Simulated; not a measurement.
# CHAl (triplet): correlated methods under varied settings at distance Al1–C2 = 2.104 Å

What do other methods and options give for CHAl (triplet) at this geometry, and how long do they take?

Program: an electronic-structure code, Gaussian basis. Level of theory: the settings change from run to run. These are calculated values, not measurements.

18 further runs of the same task are left out: 14 that didn't finish, 4 set aside as unsound or not needed.

**1. What is computed**

The geometry derives from a PBE0/def2-TZVP stationary point (not a proven minimum). One bond is set to the value named and the two fragments are kept rigid.

3 atoms, charge 0, spin multiplicity 3.

Atoms are counted from 1 here; the program's logs count them from 0.

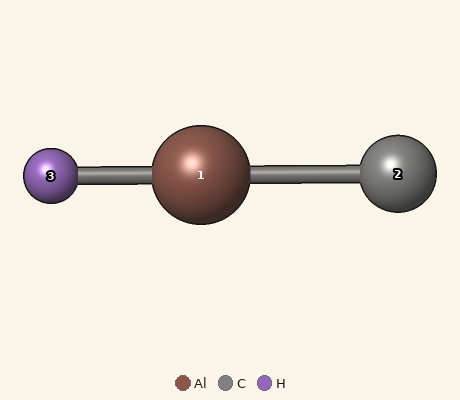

The structure; aluminium brown, carbon grey, hydrogen purple; atoms are numbered from 1 in the order of the file.

**2. CASCI(4,6)/6-31G**

File in.yaml:

```yaml
crystal:
  periodic: [false, false, false]
  atoms:
    - {symbol: Al, position_ang: [0.000000, 0.000000, 0.167700]}
    - {symbol: C, position_ang: [0.000000, 0.000000, -1.936300]}
    - {symbol: H, position_ang: [0.000000, 0.000000, 1.768600]}
basis:
  gaussian: {orbitals: 6-31G}
magnetization: {spin_polarized: false, initial_magnetization: 2}
correlation: {active_space: {window: {electrons: 4, orbitals: 6}, fixed_orbitals: true}}
scf: {lower_state_search: full}
```

Started as:

```
$ dft run in.yaml --threads 1 --pin off --events-out ev --progress --plain --max-ram 2393MiB
```

Log:

```text
Functional definition: HF
  name "HF"
  cite "Fock, Z. Phys. 61, 126 (1930) doi:10.1007/BF01340294"
  parent pbe
  exchange = exact_x
  correlation = 0
297 factors; integrals over basis functions are off by at most 1.4e-4 eV
mean field evaluation 1: about -7621.7928 eV, gradient 9.5e0 eV
mean field evaluation 2: about -7621.7942 eV, gradient 9.5e0 eV
mean field evaluation 4: about -7622.2737 eV, gradient 4.3e0 eV
mean field evaluation 8: about -7622.3851 eV, gradient 1.4e-1 eV
mean field evaluation 16: about -7620.4655 eV, gradient 6.1e0 eV
mean field evaluation 32: about -7620.7687 eV, gradient 3.8e-1 eV
mean field evaluation 64: about -7619.8513 eV, gradient 4.4e-1 eV
mean field evaluation 96: about -7619.8525 eV, gradient 5.0e-1 eV
mean field evaluation 128: about -7619.8642 eV, gradient 1.1e-2 eV
mean field evaluation 160: about -7618.7852 eV, gradient 3.9e0 eV
mean field evaluation 192: about -7619.8642 eV, gradient 1.0e-2 eV
mean field -7622.38584166 eV, -280.1175130425 hartree, gradient 1.7e-6 eV, S^2 2.000000; 12 other end points of the search recorded, 0 dependent functions left out
reference -7622.38584166 eV, -280.1175130425 hartree; 11, 9 occupied and 13, 15 virtual orbitals, 297 factors
state -7622.95515459 eV, -280.1384349068 hartree
Total energy: -7622.95515459 eV, -280.1384349068 hartree
```

Run time: 0.36 s. Hardware: 1 thread of Arm Neoverse V2, shared host.

From the report: 56 determinants; active occupations 1.94, 0.98, 0.98, 0.06, 0.02, 0.02.

**3. CCSDT on UHF/6-31G**

File in.yaml:

```yaml
crystal:
  periodic: [false, false, false]
  atoms:
    - {symbol: Al, position_ang: [0.000000, 0.000000, 0.167700]}
    - {symbol: C, position_ang: [0.000000, 0.000000, -1.936300]}
    - {symbol: H, position_ang: [0.000000, 0.000000, 1.768600]}
basis:
  gaussian: {orbitals: 6-31G}
magnetization: {spin_polarized: true, initial_magnetization: 2}
correlation: {method: ccsdt, electrons: outside_noble_gas}
output: {forces: true}
```

The command is unchanged.

Log (excerpt; [...] marks lines left out):

```text
Functional definition: HF
  name "HF"
  cite "Fock, Z. Phys. 61, 126 (1930) doi:10.1007/BF01340294"
  parent pbe
[...]
500 factors; integrals over basis functions are off by at most 1.8e-7 eV
[...]
mean field -7622.56505103 eV, -280.1240988653 hartree, gradient 3.0e-6 eV, S^2 2.311622; 23 other end points of the search recorded, 0 dependent functions left out
determinant -7622.56505103 eV, -280.1240988653 hartree, with singles and doubles -7625.59797356 eV, -280.2355567122 hartree
determinant -7622.26132559 eV, -280.1129371613 hartree, with singles and doubles -7624.74057233 eV, -280.2040477983 hartree
determinant -7621.00153937 eV, -280.0666408716 hartree, with singles and doubles -7624.52869025 eV, -280.1962612755 hartree
determinant -7620.76541103 eV, -280.0579633150 hartree, with singles and doubles -7624.74061081 eV, -280.2040492124 hartree
[...]
determinant -7619.67684400 eV, -280.0179592147 hartree, with singles and doubles -7622.60183881 eV, -280.1254507913 hartree
6 core orbitals not correlated: weight in the atoms' cores, before any rotation towards them, 1.000 or more for the frozen orbitals, at most 0.000 for the correlated occupied ones
reference -7622.56505103 eV, -280.1240988653 hartree; 5, 3 occupied and 13, 15 virtual orbitals, 500 factors
second order -1.99382641 eV of doubles, -0.00000000 eV of singles
cycle   1  -2.40310593 eV  change   -4.1e-1 eV  update   1.1e-1
[...]
cycle  28  -3.25996325 eV  change   -1.5e-7 eV  update   8.0e-8
[...]
Total energy: -7625.82501428 eV, -280.2439003049 hartree
Atom 0 at     0.000000     0.000000     0.167700 Å, force     0.000000    -0.000000    -1.431015 eV/Å
Atom 1 at     0.000000     0.000000    -1.936300 Å, force    -0.000000     0.000000     0.728284 eV/Å
Atom 2 at     0.000000     0.000000     1.768600 Å, force    -0.000000     0.000000     0.702731 eV/Å
Dipole moment:    -0.000000     0.000000     0.536157 e Å
```

Wall time 6.5 s (1 thread of Arm Neoverse V2, shared host).

From the report: ⟨S²⟩ of the determinant 2.312 (pure triplet: 2.00); correlation -3.2600 eV; T1 0.103; largest double amplitude 0.12.

**4. BCCD on UHF/def2-SVP**

in.yaml, as its differences from that of step 3:

```diff
@@ -7,5 +7,4 @@
 basis:
-  gaussian: {orbitals: 6-31G}
+  gaussian: {orbitals: def2-SVP}
 magnetization: {spin_polarized: true, initial_magnetization: 2}
-correlation: {method: ccsdt, electrons: outside_noble_gas}
-output: {forces: true}
+correlation: {method: bccd, electrons: outside_noble_gas}
```

The command is unchanged.

Log (excerpt; [...] marks lines left out):

```text
Functional definition: HF
  name "HF"
  cite "Fock, Z. Phys. 61, 126 (1930) doi:10.1007/BF01340294"
  parent pbe
[...]
355 factors; integrals over basis functions are off by at most 1.0e-3 eV
[...]
mean field -7620.52812640 eV, -280.0492432656 hartree, gradient 3.0e-6 eV, S^2 2.353168; 22 other end points of the search recorded, 0 dependent functions left out
determinant -7620.52812640 eV, -280.0492432656 hartree, with singles and doubles -7625.06740508 eV, -280.2160586802 hartree
determinant -7620.11972883 eV, -280.0342349318 hartree, with singles and doubles -7623.97305215 eV, -280.1758419521 hartree
determinant -7619.02529889 eV, -279.9940153734 hartree, with singles and doubles -7623.69467967 eV, -280.1656119521 hartree
determinant -7618.81141197 eV, -279.9861551739 hartree, with singles and doubles -7623.91720461 eV, -280.1737895926 hartree
[...]
determinant -7618.15494932 eV, -279.9620306165 hartree, with singles and doubles -7622.48471880 eV, -280.1211467101 hartree
determinant -7618.09993080 eV, -279.9600087234 hartree, with singles and doubles -7621.99530188 eV, -280.1031609700 hartree
determinant -7618.03686561 eV, -279.9576911203 hartree, with singles and doubles -7622.16316889 eV, -280.1093299691 hartree
6 core orbitals not correlated: weight in the atoms' cores, before any rotation towards them, 1.000 or more for the frozen orbitals, at most 0.000 for the correlated occupied ones
reference -7620.52812640 eV, -280.0492432656 hartree; 5, 3 occupied and 26, 28 virtual orbitals, 355 factors
second order -3.43100714 eV of doubles, -0.00000000 eV of singles
cycle   1  -4.51534777 eV  change    2.4e-2 eV  update   5.3e-2
[...]
cycle  15  -4.50815205 eV  change    1.1e-6 eV  update   6.8e-6
WARN: the results are in doubt because among natural orbitals full CI differs from the method by -0.187 eV
Total energy: -7625.03627844 eV, -280.2149147976 hartree
In doubt: among natural orbitals full CI differs from the method by -0.187 eV
```

Run time: 4.8 s. Hardware: 1 thread of Arm Neoverse V2, shared host.

From the report: ⟨S²⟩ of the determinant 2.353 (pure triplet: 2.00); correlation -4.5082 eV; largest double amplitude 0.10. The program marks this result as in doubt; its last lines say why.

**5. CISD/x2c-TZVPPall**

File in.yaml:

```yaml
crystal:
  periodic: [false, false, false]
  atoms:
    - {symbol: Al, position_ang: [0.000000, 0.000000, 0.167700]}
    - {symbol: C, position_ang: [0.000000, 0.000000, -1.936300]}
    - {symbol: H, position_ang: [0.000000, 0.000000, 1.768600]}
basis:
  gaussian: {orbitals: x2c-TZVPPall}
magnetization: {spin_polarized: false, initial_magnetization: 2}
correlation: {active_space: {ras: {orbitals: [3, 2, 76], electrons: 8, max_holes: 2, max_particles: 2}, fixed_orbitals: true}}
scf: {lower_state_search: full}
```

Launched as before.

Log (excerpt; [...] marks lines left out):

```text
Functional definition: HF
  name "HF"
  cite "Fock, Z. Phys. 61, 126 (1930) doi:10.1007/BF01340294"
  parent pbe
[...]
513 factors; integrals over basis functions are off by at most 1.6e-3 eV
[...]
mean field -7636.26660359 eV, -280.6276216347 hartree, gradient 4.3e-6 eV, S^2 2.000000; 10 other end points of the search recorded, 0 dependent functions left out
reference -7636.26660359 eV, -280.6276216347 hartree; 11, 9 occupied and 76, 78 virtual orbitals, 513 factors
state -7641.56436448 eV, -280.8223107564 hartree
Total energy: -7641.56436448 eV, -280.8223107564 hartree
Relativity: scalar
```

Run time: 9.5 s. Hardware: 1 thread of Arm Neoverse V2, shared host; peak memory 0.26 GiB.

From the report: 123,094 determinants.

**6. All runs side by side**

Where basis and cores are those of an earlier FCI/6-31G run (-7625.8381 eV), and the state is the same kind, the miss against it is given. † marks a result that the program doubts.

| level | correlated | functions | energy (eV) | from FCI (meV) | time |
| --- | --- | --- | --- | --- | --- |
| CASCI(4,6)/6-31G |  | 24 | -7622.9552 | 2882.9 | 0.36 s |
| CCSDT on UHF/6-31G | outside noble gas | 24 | -7625.8250 | 13.0 | 6.5 s |
| BCCD on UHF/def2-SVP † | outside noble gas | 37 | -7625.0363 |  | 4.8 s |
| CISD/x2c-TZVPPall | outside noble gas | 87 | -7641.5644 |  | 9.5 s |

**7. Results**

| quantity | value |
| --- | --- |
| runs | 4 |
| quickest | CASCI(4,6)/6-31G, 0.36 s |
| slowest | CISD/x2c-TZVPPall, 9.5 s |

What this shows: Total energies in different bases, with other cores or another treatment of relativity can't be set against each other. CISD/x2c-TZVPPall took 26 times as long as CASCI(4,6)/6-31G; the jobs differ in more than the method. Hartree-Fock, CASSCF and CASCI lack dynamic correlation by design.
